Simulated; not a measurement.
# C₃H₄OSi: one molecule under many settings

Aim: run C₃H₄OSi under a spread of inputs, and see what each costs and gives.

Computed with an electronic-structure code, Gaussian basis. Level: the settings change from run to run.

**1. The geometry**

The structure was relaxed beforehand with PBE0-D4 in a triple-zeta def2 set.

9 atoms, charge 0, spin multiplicity 1.

Atoms are counted from 1 here; the program's logs count them from 0.

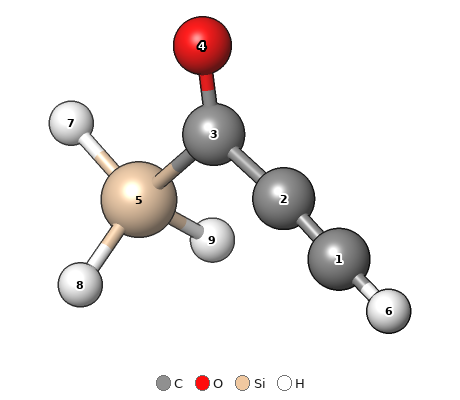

The structure; carbon grey, oxygen red, silicon light orange, hydrogen white; atoms are numbered from 1 in the order of the file.

Geometry (Å):

```xyz
9

C     0.4958    2.2995   -0.4264
C     0.6681    1.1092   -0.4668
C     0.7436   -0.3361   -0.4337
O     1.6472   -0.9528   -0.9533
Si   -0.6953   -1.2275    0.4971
H     0.3695    3.3574   -0.4068
H    -0.4577   -2.6868    0.4196
H    -1.9775   -0.8532   -0.1520
H    -0.7052   -0.7558    1.9052
```

**2. rPW86-PBE/cc-pVTZ**

Set apart from the defaults: the search for lower states set to full.

in.yaml

```yaml
crystal:
  periodic: [false, false, false]
  atoms:
    - {symbol: C, position_ang: [0.495753, 2.299527, -0.426391]}
    - {symbol: C, position_ang: [0.668149, 1.109227, -0.466835]}
    - {symbol: C, position_ang: [0.743645, -0.336136, -0.433694]}
    - {symbol: O, position_ang: [1.647226, -0.952790, -0.953337]}
    - {symbol: Si, position_ang: [-0.695303, -1.227512, 0.497091]}
    - {symbol: H, position_ang: [0.369457, 3.357393, -0.406783]}
    - {symbol: H, position_ang: [-0.457738, -2.686837, 0.419595]}
    - {symbol: H, position_ang: [-1.977473, -0.853177, -0.152032]}
    - {symbol: H, position_ang: [-0.705214, -0.755797, 1.905188]}
basis:
  gaussian: {orbitals: cc-pVTZ}
hamiltonian: {xc: {name: rPW86-PBE}}
scf: {lower_state_search: full}
```

On the command line:

```console
> dft run in.yaml --threads 2 --pin off --events-out ev --progress --plain --max-ram 4352MiB
```

The program printed:

```text
Functional definition: rPW86-PBE
  name "rPW86-PBE"
  cite "Murray, Lee & Langreth, J. Chem. Theory Comput. 5, 2754 (2009) doi:10.1021/ct900365q"
  cite "Perdew, Burke & Ernzerhof, Phys. Rev. Lett. 77, 3865 (1996) doi:10.1103/PhysRevLett.77.3865"
  parent pbe
  exchange = rpw86_x
  correlation = pbe_c
1174 factors; their error is unknown
mean field evaluation 1: about -13111.1206 eV, gradient 6.2e1 eV
mean field evaluation 2: about -13094.4761 eV, gradient 1.1e2 eV
mean field evaluation 4: about -13119.0066 eV, gradient 1.2e1 eV
mean field evaluation 8: about -13119.3553 eV, gradient 1.6e-1 eV
mean field evaluation 16: about -13119.3174 eV, gradient 2.6e-4 eV
mean field -13119.31739705 eV, -482.1260217489 hartree, gradient 6.7e-5 eV, S^2 0.000000; 0 other end points of the search recorded, 0 dependent functions left out
reference -13119.31750783 eV, -482.1260258201 hartree; 22, 22 occupied and 188, 188 virtual orbitals, 1174 factors
Total energy: -13119.31750783 eV, -482.1260258201 hartree
```

It took 7 s on 2 threads of Arm Neoverse V1, shared host.

**3. RPA/aug-cc-pVTZ**

Options: density fitting with def2-universal-jkfit, correlated electrons set to outside_noble_gas.

in.yaml, as its differences from that of step 2:

```diff
@@ -13,4 +13,4 @@
 basis:
-  gaussian: {orbitals: cc-pVTZ}
-hamiltonian: {xc: {name: rPW86-PBE}}
-scf: {lower_state_search: full}
+  gaussian: {orbitals: aug-cc-pVTZ, fitting: {mean_field: def2-universal-jkfit}}
+hamiltonian: {xc: {name: PBE}}
+correlation: {method: rpa, electrons: outside_noble_gas}
```

Launched as before.

The program printed, cut to the lines that bear on the results:

```text
Functional definition: PBE
  name "PBE"
  cite "Perdew, Burke & Ernzerhof, Phys. Rev. Lett. 77, 3865 (1996) doi:10.1103/PhysRevLett.77.3865"
  parent pbe
[...]
502 factors; integrals over basis functions are off by at most 1.1e0 eV
[...]
mean field -13089.75581655 eV, -481.0396537032 hartree, gradient 1.6e-6 eV, S^2 0.000000; 0 other end points of the search recorded, 0 dependent functions left out
9 core orbitals not correlated: weight in the atoms' cores, before any rotation towards them, 1.000 or more for the frozen orbitals, at most 0.000 for the correlated occupied ones
reference -13052.05244251 eV, -479.6540802633 hartree; 13, 13 occupied and 304, 304 virtual orbitals, 502 factors
Total energy: -13088.35818197 eV, -480.9882915797 hartree
```

Wall time 9 s (2 threads of Arm Neoverse V1, shared host); peak memory 0.53 GiB.

**4. PBE-QIDH/def2-TZVPP**

Set apart from the defaults: atoms shaken by 0.08 Å, the search for lower states set to full.

in.yaml

```yaml
crystal:
  periodic: [false, false, false]
  atoms:
    - {symbol: C, position_ang: [0.537357, 2.424633, -0.563026]}
    - {symbol: C, position_ang: [0.668941, 1.181762, -0.396650]}
    - {symbol: C, position_ang: [0.748573, -0.428729, -0.520048]}
    - {symbol: O, position_ang: [1.839978, -0.867032, -1.038096]}
    - {symbol: Si, position_ang: [-0.485094, -1.208172, 0.511555]}
    - {symbol: H, position_ang: [0.424645, 3.402493, -0.296143]}
    - {symbol: H, position_ang: [-0.402135, -2.671920, 0.414615]}
    - {symbol: H, position_ang: [-1.863974, -0.912170, -0.169551]}
    - {symbol: H, position_ang: [-0.663131, -0.639706, 1.965974]}
basis:
  gaussian: {orbitals: def2-TZVPP}
hamiltonian: {xc: {name: PBE-QIDH}}
scf: {lower_state_search: full}
output: {forces: true}
```

Same command.

The program printed, cut to the lines that bear on the results:

```text
Functional definition: PBE-QIDH
  name "PBE-QIDH"
  cite "Brémond, Sancho-García, Pérez-Jiménez & Adamo, J. Chem. Phys. 141, 031101 (2014) doi:10.1063/1.4890314"
  cite "Perdew, Burke & Ernzerhof, Phys. Rev. Lett. 77, 3865 (1996) doi:10.1103/PhysRevLett.77.3865"
[...]
1341 factors; integrals over basis functions are off by at most 9.2e-4 eV
[...]
mean field -13077.34027937 eV, -480.5833911274 hartree, gradient 8.1e-6 eV, S^2 0.000000; 0 other end points of the search recorded, 0 dependent functions left out; unrestricted orbitals would lower it
9 core orbitals not correlated: weight in the atoms' cores, before any rotation towards them, 1.000 or more for the frozen orbitals, at most 0.000 for the correlated occupied ones
reference -13077.34029317 eV, -480.5833916345 hartree; 13, 13 occupied and 200, 200 virtual orbitals, 1341 factors
second order -25.83973035 eV of doubles, -0.00000000 eV of singles
[...]
Total energy: -13085.95353662 eV, -480.8999224930 hartree
Atom 0 at     0.537357     2.424633    -0.563026 Å, force     0.650678    -6.376953     1.005846 eV/Å
Atom 1 at     0.668941     1.181762    -0.396650 Å, force    -0.674036     1.182554    -1.625966 eV/Å
Atom 2 at     0.748573    -0.428729    -0.520048 Å, force     7.053334     3.498479    -1.998307 eV/Å
Atom 3 at     1.839978    -0.867032    -1.038096 Å, force    -5.001011     1.177581     1.873755 eV/Å
Atom 4 at    -0.485094    -1.208172     0.511555 Å, force    -4.072088    -0.992036     1.304035 eV/Å
Atom 5 at     0.424645     3.402493    -0.296143 Å, force    -0.189929     2.087570     0.053271 eV/Å
Atom 6 at    -0.402135    -2.671920     0.414615 Å, force     0.341096    -0.070087     0.306371 eV/Å
Atom 7 at    -1.863974    -0.912170    -0.169551 Å, force     1.219113    -0.025616     0.521087 eV/Å
Atom 8 at    -0.663131    -0.639706     1.965974 Å, force     0.672843    -0.481491    -1.440091 eV/Å
Dipole moment:    -0.360504     0.180615     0.334632 e Å
```

Run time: 22 s. Hardware: 2 threads of Arm Neoverse V1, shared host; peak memory 0.69 GiB.

Largest force 8.123 eV/Å, dipole 2.52 D.

**5. r2SCAN/STO-3G**

This run has charge +1, multiplicity 2, atoms shaken by 0.15 Å, density fitting with def2-universal-jkfit.

in.yaml

```yaml
crystal:
  periodic: [false, false, false]
  atoms:
    - {symbol: C, position_ang: [0.232250, 2.105287, -0.368674]}
    - {symbol: C, position_ang: [0.679828, 1.077584, -0.577426]}
    - {symbol: C, position_ang: [0.704653, -0.330744, -0.245755]}
    - {symbol: O, position_ang: [1.658276, -0.789604, -0.993507]}
    - {symbol: Si, position_ang: [-0.747704, -1.249941, 0.494613]}
    - {symbol: H, position_ang: [0.158560, 3.193351, -0.659370]}
    - {symbol: H, position_ang: [-0.456352, -2.810137, 0.445566]}
    - {symbol: H, position_ang: [-1.858349, -0.708182, -0.231841]}
    - {symbol: H, position_ang: [-0.631864, -0.888284, 2.013227]}
basis:
  gaussian: {orbitals: STO-3G, fitting: {mean_field: def2-universal-jkfit}}
total_charge: 1
magnetization: {spin_polarized: true, initial_magnetization: 1}
hamiltonian: {xc: {name: r2SCAN}}
output: {forces: true}
```

Same command.

The program printed, cut to the lines that bear on the results:

```text
Functional definition: r2SCAN
  name "r2SCAN"
  cite "Furness, Kaplan, Ning, Perdew & Sun, J. Phys. Chem. Lett. 11, 8208 (2020) doi:10.1021/acs.jpclett.0c02405"
  cite "Furness, Kaplan, Ning, Perdew & Sun, J. Phys. Chem. Lett. 11, 9248 (2020) doi:10.1021/acs.jpclett.0c03077"
  parent r2scan
[...]
502 factors; integrals over basis functions are off by at most 7.5e-3 eV
[...]
mean field -12927.93356366 eV, -475.0927955964 hartree, gradient 5.1e-5 eV, S^2 0.768027; 0 other end points of the search recorded, 0 dependent functions left out
[...]
reference -12927.93356995 eV, -475.0927958274 hartree; 22, 21 occupied and 11, 12 virtual orbitals, 502 factors
Total energy: -12927.93356995 eV, -475.0927958274 hartree
Atom 0 at     0.232250     2.105287    -0.368674 Å, force    -4.113371    14.896945     0.054215 eV/Å
Atom 1 at     0.679828     1.077584    -0.577426 Å, force     3.431647   -12.499907     0.244503 eV/Å
Atom 2 at     0.704653    -0.330744    -0.245755 Å, force     0.395522     1.114162    -2.003897 eV/Å
Atom 3 at     1.658276    -0.789604    -0.993507 Å, force     1.684932    -1.934540    -0.389585 eV/Å
Atom 4 at    -0.747704    -1.249941     0.494613 Å, force     0.271717    -3.473421     3.996112 eV/Å
Atom 5 at     0.158560     3.193351    -0.659370 Å, force    -0.522229    -0.913656     1.064977 eV/Å
Atom 6 at    -0.456352    -2.810137     0.445566 Å, force    -0.475080     2.744735    -0.419057 eV/Å
Atom 7 at    -1.858349    -0.708182    -0.231841 Å, force    -0.329817     0.207240    -0.255756 eV/Å
Atom 8 at    -0.631864    -0.888284     2.013227 Å, force    -0.343321    -0.141558    -2.291512 eV/Å
Dipole moment:    -0.126453     0.114931     0.024590 e Å
```

Run time: 2.8 s. Hardware: 2 threads of Arm Neoverse V1, shared host.

Largest force 15.455 eV/Å, ⟨S²⟩ 0.768.

**6. wB97M-V/def2-TZVPP**

in.yaml

```yaml
crystal:
  periodic: [false, false, false]
  atoms:
    - {symbol: C, position_ang: [0.495753, 2.299527, -0.426391]}
    - {symbol: C, position_ang: [0.668149, 1.109227, -0.466835]}
    - {symbol: C, position_ang: [0.743645, -0.336136, -0.433694]}
    - {symbol: O, position_ang: [1.647226, -0.952790, -0.953337]}
    - {symbol: Si, position_ang: [-0.695303, -1.227512, 0.497091]}
    - {symbol: H, position_ang: [0.369457, 3.357393, -0.406783]}
    - {symbol: H, position_ang: [-0.457738, -2.686837, 0.419595]}
    - {symbol: H, position_ang: [-1.977473, -0.853177, -0.152032]}
    - {symbol: H, position_ang: [-0.705214, -0.755797, 1.905188]}
basis:
  gaussian: {orbitals: def2-TZVPP}
hamiltonian: {xc: {name: wB97M-V}}
output: {forces: true}
```

The command is unchanged.

The program printed, cut to the lines that bear on the results:

```text
Functional definition: wB97M-V
  name "wB97M-V"
  cite "Mardirossian & Head-Gordon, J. Chem. Phys. 144, 214110 (2016) doi:10.1063/1.4952647"
  cite "Becke, J. Chem. Phys. 107, 8554 (1997) doi:10.1063/1.475007"
  cite "Vydrov & Van Voorhis, J. Chem. Phys. 133, 244103 (2010) doi:10.1063/1.3521275"
  # Of w^i u^j: cxij and so on, Table III.
[...]
  gx(w, u) = 1 - cx + cx01*u + cx10*w
  gss(w, u) = css00 + css04*u^4 + css10*w + css20*w^2 + css43*w^4*u^3
  gos(w, u) = cos00 + cos10*w + (cos20 + cos21*u)*w^2 + (cos60 + cos61*u)*w^6
[...]
      + integral(e_c_pw_mod_opposite_spin*gos(b97_w_opposite, b97_u_opposite)) + vv10(b, c)
1218 factors; their error is unknown
280 factors; integrals over basis functions are off by at most 1.1e-5 eV
[...]
Total energy: -13097.71174770 eV, -481.3320287800 hartree
Atom 0 at     0.495753     2.299527    -0.426391 Å, force     0.048430    -0.260167    -0.014963 eV/Å
Atom 1 at     0.668149     1.109227    -0.466835 Å, force    -0.036199     0.722959    -0.016247 eV/Å
Atom 2 at     0.743645    -0.336136    -0.433694 Å, force    -0.123845    -0.389227     0.094219 eV/Å
Atom 3 at     1.647226    -0.952790    -0.953337 Å, force     0.037500     0.006050    -0.022571 eV/Å
Atom 4 at    -0.695303    -1.227512     0.497091 Å, force    -0.087544    -0.087939     0.058968 eV/Å
Atom 5 at     0.369457     3.357393    -0.406783 Å, force     0.009070    -0.087511    -0.001137 eV/Å
Atom 6 at    -0.457738    -2.686837     0.419595 Å, force    -0.023821     0.183288     0.005987 eV/Å
Atom 7 at    -1.977473    -0.853177    -0.152032 Å, force     0.164920    -0.038094     0.070856 eV/Å
Atom 8 at    -0.705214    -0.755797     1.905188 Å, force     0.011490    -0.049358    -0.175112 eV/Å
Dipole moment:    -0.406450     0.345872     0.229854 e Å
```

Wall time 17 s (2 threads of Arm Neoverse V1, shared host); peak memory 0.67 GiB.

Largest force 0.724 eV/Å, dipole 2.79 D.

(Continued in part 2 of 2.)
